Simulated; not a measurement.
# SnO₂: thermopower of holes and electrons

SnO₂ (space group P6₃/mmc, No. 194), a = 3.191 Å and c = 12.585 Å. The bands were computed in the unnamed code with r²SCAN on 18 × 18 × 4 k-points. The curves assume rigid bands and one relaxation time τ for all carriers. The cell was relaxed with PBEsol.

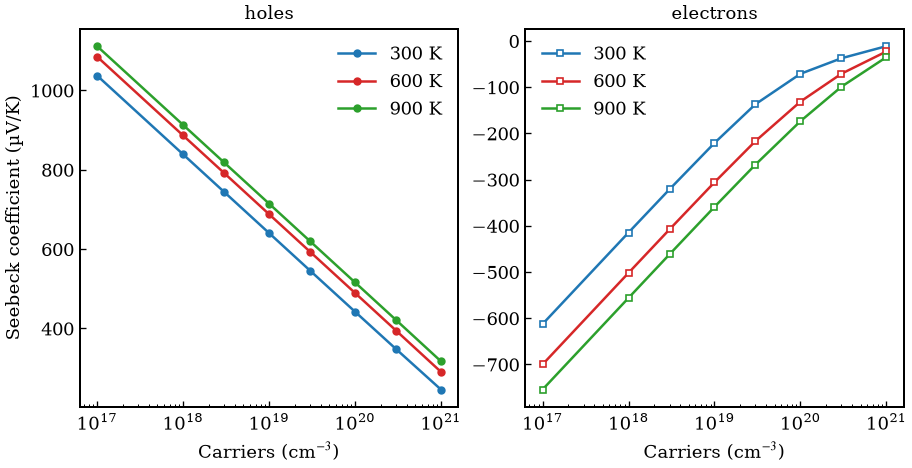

At 300 K and 10²⁰ carriers per cm³, S is 442 µV/K for holes and −71 µV/K for electrons. The larger value goes with the band edge that holds more states: the density-of-states masses at 300 K are 19 m_e for holes and 0.57 m_e for electrons, all valleys counted. Between 10¹⁸ and 10¹⁹ cm⁻³ |S| of electrons falls by 194 µV/K, close to (k_B/e) ln 10 = 198 µV/K, the step per tenfold doping when carriers are few enough for Boltzmann statistics. From 10²⁰ to 10²¹ cm⁻³ |S| of electrons falls by only 60 µV/K; at the heavier doping the Fermi level lies 0.54 eV inside the band. At every doping shown |S| is larger at 900 K than at 300 K. The bands have no spin–orbit coupling, which in a crystal with Sn shifts and splits the band edges somewhat. This is not the usual form of SnO₂, which has the space group P4₂/mnm.

Wall times in the study that this comes from, which may hold more runs than are used here (unnamed code, r2SCAN, SnO2, 6 atoms, k-mesh 9×9×2, cutoff 600 eV), all on 4 threads of Arm Neoverse V1, shared host:

| run | dense mesh | runs | wall time |
| --- | --- | --- | --- |
| SCF | – | 1 | 4.9 s |
| SCF, dense-mesh levels and bands, from a saved state | 18×18×4 | 1 | 17 s |
| SCF and states at listed k-points, from a saved state | – | 3 | 5 to 16 s each |

Each time is that of one step. Some steps read the files of earlier runs, which need not all be listed here.
